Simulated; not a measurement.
**Si₉O₁₉ (charge −2): single-point calculation**

The run: single-point calculation of Si₉O₁₉ (defect cell, 28 atoms in the cell, total charge −2). Method and program: DFT, PBE, plane waves, PAW, no spin polarisation.

The structure derives from a Materials Project entry.

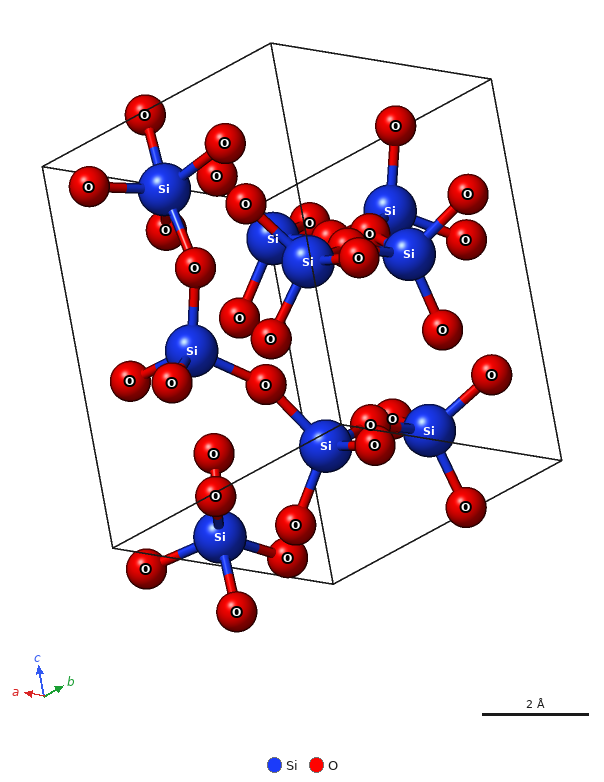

The structure (ball-and-stick view of the cell of the calculation, seen at an oblique angle; bonded neighbours outside the cell are drawn too). An atom can appear more than once, as a periodic image.

The input
```yaml
crystal:
  lattice:
    - [5.0200429224, 0.0, -5.5094745278]
    - [-2.5100214612, -4.3474846989, -5.5094745278]
    - [-2.5100214612, 4.3474846988, -5.5094745278]
  atoms:
    - { symbol: Si, position: [0.4949763125, 0.9657507618, 0.5051765876] }
    - { symbol: Si, position: [0.1893718007, 0.6565720138, 0.172185447] }
    - { symbol: Si, position: [0.8076304027, 0.3055405834, 0.8593928958] }
    - { symbol: Si, position: [0.9422141498, 0.9388230048, 0.4522727468] }
    - { symbol: Si, position: [0.645267811, 0.621417764, 0.0998167306] }
    - { symbol: Si, position: [0.2595534128, 0.2355634154, 0.805267827] }
    - { symbol: Si, position: [0.914522618, 0.3861922017, 0.4002693347] }
    - { symbol: Si, position: [0.5749327003, 0.0734416643, 0.0460456352] }
    - { symbol: Si, position: [0.2241715207, 0.6913977049, 0.732725478] }
    - { symbol: O, position: [0.3720464102, 0.1396003953, 0.6175050202] }
    - { symbol: O, position: [0.0578008108, 0.8336367887, 0.2732058799] }
    - { symbol: O, position: [0.7429514455, 0.5264010647, 0.9144438388] }
    - { symbol: O, position: [0.7000312576, 0.1927495188, 1.101405962] }
    - { symbol: O, position: [0.4241503598, 0.7637076549, 0.6315696741] }
    - { symbol: O, position: [0.1167574698, 0.456851526, 0.2741058378] }
    - { symbol: O, position: [0.3538893793, 0.1390659561, 0.9911920813] }
    - { symbol: O, position: [0.0476483058, 0.823796864, 0.6312426019] }
    - { symbol: O, position: [0.7406712888, 0.5098403832, 0.2880753827] }
    - { symbol: O, position: [0.8713271312, 0.4257752506, 0.6090825079] }
    - { symbol: O, position: [0.4550631548, 0.009157333, 0.2964044079] }
    - { symbol: O, position: [0.1593791122, 0.7208512917, 0.9525772472] }
    - { symbol: O, position: [0.9619740303, 0.1605575199, 0.3889700843] }
    - { symbol: O, position: [0.6731371284, 0.8408912312, 0.0278637255] }
    - { symbol: O, position: [0.263096265, 0.4679445665, 0.7252748586] }
    - { symbol: O, position: [0.7208601291, 0.9178590313, 0.5158300469] }
    - { symbol: O, position: [0.4130403585, 0.6173131036, 0.1790563304] }
    - { symbol: O, position: [0.0403483102, 0.206894213, 0.8768193571] }
    - { symbol: O, position: [0.6876484126, 1.1811313737, -0.1959788003] }
  host:
    lattice:
      - [5.0200429224, 0.0, 0.0]
      - [-2.5100214612, 4.3474846988, 0.0]
      - [0.0, 0.0, 5.5094745278]
    atoms:
      - { symbol: Si, position: [0.5234748573, 0.5234748573, 0.0] }
      - { symbol: Si, position: [0.0, 0.4765251427, 0.6666666667] }
      - { symbol: Si, position: [0.4765251427, 0.0, 0.3333333333] }
      - { symbol: O, position: [0.2557642158, 0.4144596224, 0.7945742454] }
      - { symbol: O, position: [0.5855403776, 0.8413045934, 0.1279075787] }
      - { symbol: O, position: [0.1586954066, 0.7442357842, 0.461240912] }
      - { symbol: O, position: [0.4144596224, 0.2557642158, 0.2054257546] }
      - { symbol: O, position: [0.7442357842, 0.1586954066, 0.538759088] }
      - { symbol: O, position: [0.8413045934, 0.5855403776, 0.8720924213] }
total_charge: -2
basis:
  ecutwfc: 420
  xc_grid: 2
kpoints:
  mp_grid: { grid: [2, 2, 2], shift: [0.5, 0.5, 0.5] }
hamiltonian:
  xc: pbe
scf:
  occupations: { method: fermi_dirac, width: 0.005 }
  mixing: { algorithm: msr1, beta: 0.2, ndim: 2 }
output:
  forces: true
  eigenvalues: true
```

Launched with:
```bash
dft run input.yaml --threads 4 --pin off --max-ram 10240MiB --backend cpu --events-out ev --progress --plain --runs-dir out
```

Log
```
Engine: dft, aarch64-unknown-linux-gnu
Pseudopotentials: kind: paw
Pseudopotential: Si, paw, valence charge 4, recommended cutoff 420 eV (normal), Si.paw
Pseudopotential: O, paw, valence charge 6, recommended cutoff 420 eV (normal), O.paw
Functional definition: PBE
  parameter kappa = 0.804
  parameter beta = 0.06672455060314922
  exchange = pbe_x(kappa = kappa, mu = beta*pi^2/3)
  correlation = pbe_c(beta = beta)
Crystal: 28 atoms, lattice volume = 360.726 Å³
Basis set: ecut = 420 eV, 7069 PW (Γ), exchange–correlation on 100×100×100 points (8 copies of the dense FFT grid, shifted against one another)
Bands: 104, of which v1, the nominal top of the filled ones, is band 76 counted from 1 (75 counted from 0)
Symmetry: 1 space group operations
Space group: P1 (ITA 1), of the structure as read, at distance tolerance 7.1e-5 Å
k-points: 4 of 8 (time reversal used)
Non-local potential: Si, projectors of the file, l = 0: 2, l = 1: 2, l = 2: 2
Non-local potential: O, projectors of the file, l = 0: 2, l = 1: 2, l = 2: 1
PAW form: soft (Blöchl's): semilocal exchange-correlation on the pseudo side does not see the compensation charge
PAW one-centre angular grid: Si, 110 points (default); XC on 64 Gauss nodes
PAW one-centre angular grid: O, 110 points (default); XC on 64 Gauss nodes
Initial density: superposition of atomic densities (neutral atoms scaled as one to the charged cell's electrons: chi_scale 0, normalization atom), corrected by the library's trained network
Initial wavefunctions: pseudopotential atomic-orbital guess
Functional: x = pbe(κ = 0.804, μ = 0.2195149727645171), c = pbe(β = 0.06672455060314922)
SCF iter   1: F=—  HF=-16521.870168 eV  |F-HF|=—  |Δ(HF+E_count)|=         —  Δρ=2.56e-2  dr2=1.96e0  ethr=1.77e-3  ⟨swp⟩=7.0  Hψ=2029  notcnv=0  defer=55
preconditioner: auto → Resta (q_TF=auto, 2.362 Å⁻¹)  ε∞=3.2  [insulator: Δε(μ)=5.503 eV  Ē_g=16.319 eV  σ=0.005 eV  W_gap=1.00  n_scr=88 (ndim 2)  ℏωp=24.1 eV  f_vac=0.140  D(μ)=0.00/eV (n_scr^D=0)  ε∞_Penn≈3.2]
SCF iter   2: F=—  HF=-16521.497704 eV  |F-HF|=—  |Δ(HF+E_count)|=   3.72e-1  Δρ=1.49e-2  dr2=7.53e-1  ethr=1.29e-3  ⟨swp⟩=2.0  Hψ=495  notcnv=0  defer=83
SCF iter   3: F=—  HF=-16521.272671 eV  |F-HF|=—  |Δ(HF+E_count)|=   2.25e-1  Δρ=3.09e-3  dr2=5.70e-2  ethr=4.96e-4  ⟨swp⟩=3.0  Hψ=613  notcnv=0  defer=19
automatic band count: iteration 3 solves 88 bands in place of 104: the levels show a gap, and the empty bands left out lie too high to hold charge; the band table lists the bands solved (type scf.n_extra_bands for more)
SCF iter   4: F=—  HF=-16521.259619 eV  |F-HF|=—  |Δ(HF+E_count)|=   1.31e-2  Δρ=1.29e-3  dr2=1.39e-2  ethr=3.75e-5  ⟨swp⟩=4.2  Hψ=733  notcnv=0  defer=19
SCF iter   5: F=—  HF=-16521.256269 eV  |F-HF|=—  |Δ(HF+E_count)|=   3.35e-3  Δρ=8.62e-4  dr2=1.85e-3  ethr=9.14e-6  ⟨swp⟩=4.0  Hψ=638  notcnv=0  defer=19
SCF iter   6: F=—  HF=-16521.256143 eV  |F-HF|=—  |Δ(HF+E_count)|=   1.26e-4  Δρ=4.16e-4  dr2=5.42e-4  ethr=1.21e-6  ⟨swp⟩=3.0  Hψ=683  notcnv=0  defer=19
SCF iter   7: F=—  HF=-16521.256045 eV  |F-HF|=—  |Δ(HF+E_count)|=   9.79e-5  Δρ=1.18e-4  dr2=7.35e-5  ethr=3.57e-7  ⟨swp⟩=2.0  Hψ=592  notcnv=0  defer=19
SCF iter   8: F=—  HF=-16521.256621 eV  |F-HF|=—  |Δ(HF+E_count)|=   5.76e-4  Δρ=5.43e-5  dr2=1.80e-5  ethr=4.84e-8  ⟨swp⟩=2.0  Hψ=602  notcnv=0  defer=19
SCF iter   9: F=—  HF=-16521.256636 eV  |F-HF|=—  |Δ(HF+E_count)|=   1.53e-5  Δρ=6.51e-5  dr2=1.10e-5  ethr=1.18e-8  ⟨swp⟩=2.0  Hψ=602  notcnv=0  defer=19
SCF iter  10: F=—  HF=-16521.256634 eV  |F-HF|=—  |Δ(HF+E_count)|=   2.52e-6  Δρ=2.67e-5  dr2=2.37e-6  ethr=7.23e-9  ⟨swp⟩=2.0  Hψ=609  notcnv=0  defer=19
SCF iter  11: F=—  HF=-16521.256634 eV  |F-HF|=—  |Δ(HF+E_count)|=   1.77e-7  Δρ=1.24e-5  dr2=6.08e-7  ethr=1.56e-9  ⟨swp⟩=2.5  Hψ=521  notcnv=0  defer=19
SCF iter  12: F=—  HF=-16521.256634 eV  |F-HF|=—  |Δ(HF+E_count)|=   2.39e-7  Δρ=6.58e-6  dr2=1.28e-7  ethr=4.00e-10  ⟨swp⟩=2.0  Hψ=491  notcnv=0  defer=19
SCF iter  13: F=-16521.256634 eV  HF=-16521.256634 eV  |F-HF|=1.69e-8  |Δ(HF+E_count)|=   1.73e-8  Δρ=2.69e-6  dr2=2.00e-8  ethr=6.58e-11  ⟨swp⟩=14.5  Hψ=1506  notcnv=0
SCF 1 converged in 13 iterations: F = -16521.256634 eV  dr2 = 2.00e-8
  greatest PAW one-centre occupation: 0.867 electrons in one spin orbital (limit 2), on the O atom at site 27 (counted from 0), in its partial waves of l = 0
```

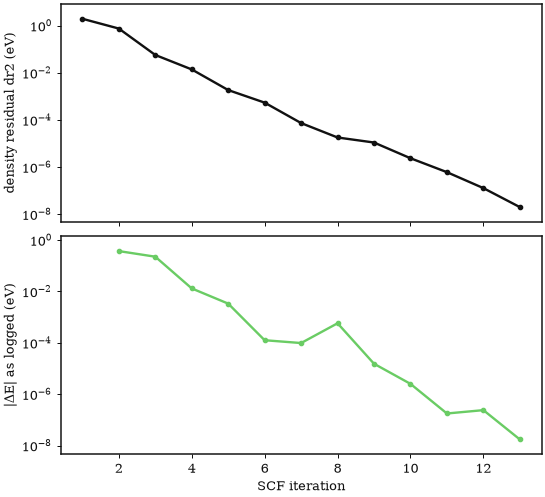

Convergence of the self-consistent field: density residual dr2 and size of the energy change against the SCF iteration. The residual falls at every step.

```
SCF converged after 13 iterations
Free energy (F): -16521.256634 eV
Harris-Foulkes:  -16521.256634 eV  (|F-HF|=1.69e-8)
Internal energy: -16521.256634 eV  (E = F + TS)
E sigma→0 (E₀):  -16521.256634 eV
Fermi energy:    6.067602 eV
--- Per-component energies (eV) ---
  E_band       = -642.180088
  E_kinetic    = 3819.103967
  E_local      = -9462.635878  (includes V_loc(G=0)·N_el)
  E_nonlocal   = 1130.341570
  E_hartree    = 3423.070820
  E_xc         = -1928.719001
  E_vxc        = -2249.844541  (∫ρ·V_xc dr)
  E_paw        = -7639.480057  (= ΣΔE_a)
  E_vpaw       = -725.340124  (= ΣTr[D̂ρ^β])
  E_aug_tail   = 0.048937  (compensation charges beyond the density's cutoff)
  E_ewald      = -5862.986994
  E_smearing   = -0.000000  (= −TS)
  E_closure    = 0.000000  (closes the sum)
  E_deformation_potential = -22.991086  (in the stress; not in F)
  Σ components = -16521.256634   (vs F -16521.256634, Δ=0.00e0)
--- Forces (eV/Å), atoms counted from 1 ---
  atom   1  Si     0.00599209    -0.00944629     0.00425710
  atom   2  Si    -0.00185756     0.00351766    -0.00336092
  atom   3  Si    -0.00375789    -0.00110515     0.00610983
  atom   4  Si    -0.01059179    -0.00427637    -0.00030161
  atom   5  Si     0.00203852     0.00272292     0.00853057
  atom   6  Si    -0.00021251     0.00261543    -0.01013884
  atom   7  Si     0.00342385    -0.00399609    -0.00153849
  atom   8  Si     0.01052856    -0.00447319    -0.00205374
  atom   9  Si    -0.00121382    -0.00342298     0.00325791
  atom  10  O     -0.00175270    -0.00070748     0.00118040
  atom  11  O     -0.00008774     0.00158472     0.00094375
  atom  12  O     -0.00268573    -0.00052294    -0.00248011
  atom  13  O     -0.00332168     0.00202187    -0.00167466
  atom  14  O     -0.00124315     0.00431214     0.00246838
  atom  15  O     -0.00136348     0.00202729     0.00240003
  atom  16  O     -0.00238267    -0.00219299     0.00553376
  atom  17  O      0.00393930     0.00407702    -0.00056056
  atom  18  O      0.00040874     0.00105410     0.00015712
  atom  19  O      0.00157841     0.00099363    -0.00434206
  atom  20  O     -0.00417506     0.00319486    -0.00291546
  atom  21  O      0.00209261    -0.00125823     0.00120123
  atom  22  O      0.00201198     0.00161954    -0.00018511
  atom  23  O     -0.00082397    -0.00148529    -0.00279918
  atom  24  O     -0.00095713     0.00269662     0.00219686
  atom  25  O      0.00352232    -0.00009142    -0.00507396
  atom  26  O      0.00209059     0.00032484    -0.00117736
  atom  27  O      0.00037157    -0.00073875     0.00004719
  atom  28  O     -0.00159134     0.00096014     0.00031685
  max |Σ_I F_I| component: 1.97e-5 eV/Å
--- Band table (eV) ---
  k-point 0: bands = ["-17.1377", "-16.6092", "-16.4471", "-16.2734", "-16.1408", "-15.8051", "-15.5539", "-15.4834", "-15.3038", "-15.2653", "-15.2078", "-15.1998", "-15.1008", "-14.6697", "-14.2992", "-14.2338", "-14.1084", "-13.9794", "-12.4480", "-7.0749", "-6.1302", "-5.5706", "-5.4523", "-4.9081", "-4.3717", "-4.2946", "-3.9268", "-3.5565", "-3.4229", "-3.3587", "-3.0396", "-2.9309", "-2.7370", "-2.3862", "-1.9014", "-1.5435", "-1.2230", "-1.0503", "-0.9283", "-0.7950", "-0.7285", "-0.5936", "-0.5691", "-0.4957", "-0.4473", "-0.3238", "-0.0508", "-0.0082", "0.1960", "0.2546", "0.3447", "0.3801", "0.4333", "0.5063", "0.5733", "0.6893", "0.8164", "0.8549", "1.0663", "1.1073", "1.2754", "1.4207", "1.4698", "1.5705", "1.6275", "1.6660", "1.8222", "1.8868", "2.1121", "2.2459", "2.4547", "2.5492", "2.8182", "2.9194", "3.3748", "3.5717", "8.5573", "10.5027", "10.6388", "10.7864", "10.9407", "11.0365", "11.2607", "11.4192", "11.5255", "11.7480", "11.8504", "12.0133"]
  k-point 1: bands = ["-17.0633", "-16.8066", "-16.3434", "-16.2704", "-16.1337", "-15.7548", "-15.6400", "-15.4222", "-15.3686", "-15.2349", "-15.2010", "-15.1753", "-15.0672", "-14.6846", "-14.2988", "-14.2742", "-14.0836", "-13.9993", "-12.4519", "-6.8405", "-6.3439", "-5.7201", "-5.3006", "-5.1419", "-4.4555", "-4.1531", "-3.8139", "-3.5515", "-3.4029", "-3.2470", "-3.0365", "-2.8721", "-2.7852", "-2.3734", "-1.9347", "-1.5328", "-1.1838", "-1.0863", "-0.9600", "-0.9182", "-0.7559", "-0.6808", "-0.5060", "-0.3703", "-0.3071", "-0.2985", "-0.1687", "-0.0333", "0.0779", "0.1964", "0.3399", "0.3633", "0.4726", "0.4918", "0.6544", "0.7580", "0.8933", "0.9543", "1.0104", "1.0679", "1.2159", "1.3076", "1.4255", "1.5117", "1.5907", "1.7070", "1.8945", "1.9844", "2.1161", "2.2944", "2.3937", "2.5664", "2.8046", "2.9396", "3.3541", "3.5688", "9.0598", "9.9637", "10.4620", "10.8135", "10.9209", "11.1007", "11.1403", "11.4264", "11.5517", "11.7634", "11.8908", "11.9474"]
  k-point 2: bands = ["-17.0823", "-16.7235", "-16.5112", "-16.2512", "-15.9733", "-15.8294", "-15.6101", "-15.4617", "-15.3526", "-15.2543", "-15.2168", "-15.1643", "-15.0719", "-14.5625", "-14.5031", "-14.1651", "-14.0999", "-13.9900", "-12.4496", "-6.8345", "-6.2469", "-5.9716", "-5.3591", "-4.8642", "-4.4512", "-4.0695", "-3.9571", "-3.6379", "-3.3655", "-3.2372", "-2.9796", "-2.8263", "-2.6791", "-2.5883", "-1.8816", "-1.6285", "-1.2193", "-1.0713", "-0.9268", "-0.8534", "-0.7516", "-0.7093", "-0.5167", "-0.4242", "-0.3845", "-0.2133", "-0.1030", "0.0185", "0.1237", "0.1837", "0.2630", "0.3443", "0.4463", "0.5523", "0.6758", "0.7582", "0.8530", "0.8942", "1.0322", "1.0849", "1.2474", "1.3310", "1.3768", "1.5559", "1.6656", "1.7247", "1.8635", "1.9257", "2.0842", "2.3184", "2.3501", "2.6097", "2.7498", "2.9696", "3.3561", "3.5715", "9.0712", "10.0690", "10.2521", "10.7558", "10.9533", "11.1250", "11.2528", "11.3637", "11.6211", "11.7439", "11.8970", "11.9674"]
  k-point 3: bands = ["-17.0822", "-16.7241", "-16.5106", "-16.2512", "-15.9732", "-15.8296", "-15.6103", "-15.4619", "-15.3521", "-15.2538", "-15.2175", "-15.1642", "-15.0719", "-14.5627", "-14.5030", "-14.1652", "-14.0999", "-13.9898", "-12.4495", "-6.8345", "-6.2473", "-5.9706", "-5.3599", "-4.8645", "-4.4514", "-4.0699", "-3.9558", "-3.6380", "-3.3647", "-3.2381", "-2.9797", "-2.8261", "-2.6788", "-2.5883", "-1.8813", "-1.6285", "-1.2197", "-1.0714", "-0.9266", "-0.8531", "-0.7515", "-0.7093", "-0.5175", "-0.4251", "-0.3850", "-0.2127", "-0.1035", "0.0193", "0.1237", "0.1841", "0.2639", "0.3423", "0.4467", "0.5521", "0.6766", "0.7588", "0.8533", "0.8930", "1.0329", "1.0835", "1.2495", "1.3305", "1.3776", "1.5566", "1.6648", "1.7241", "1.8631", "1.9259", "2.0842", "2.3208", "2.3488", "2.6097", "2.7486", "2.9692", "3.3561", "3.5715", "9.0711", "10.0681", "10.2538", "10.7570", "10.9497", "11.1258", "11.2538", "11.3648", "11.6253", "11.7435", "11.8968", "11.9662"]
```

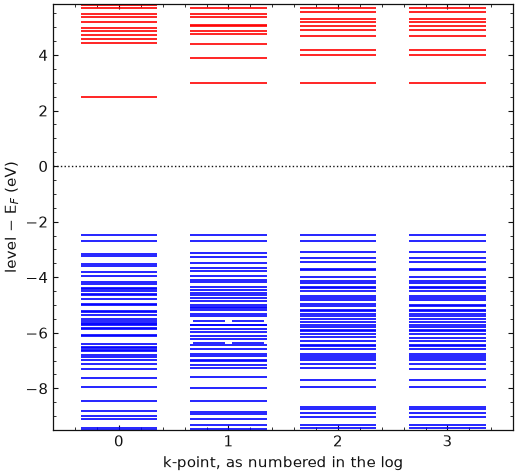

Kohn–Sham levels near the Fermi level (dotted) at the few k-points that the log prints; levels within 0.02 eV of each other stand side by side. Among these points the highest filled and lowest empty levels are 4.99 eV apart, which is the gap on the mesh.

Results in brief

```tsv
quantity	value
outcome	converged
electrons treated	152
free energy	−16521.2566 eV
Fermi energy	6.068 eV
gap on the k-point mesh	4.99 eV
largest force (length of the vector)	0.012 eV/Å
hardware	4 threads of Arm Neoverse V1, 24 GiB of memory available, shared host
wall time	7.2 s (CPU time 27 s)
peak memory	0.89 GiB
```

Notes

Settings chosen away from the usual ones: scf.occupations.method set to fermi_dirac (from gaussian); scf.occupations.width set to 0.005 (from 0.01); scf.mixing.algorithm set to msr1; scf.mixing.beta set to 0.2; scf.mixing.ndim set to 2. The cell is charged and computed with a neutralising background, so its energy and pressure depend on the cell and aren't those of a real crystal.
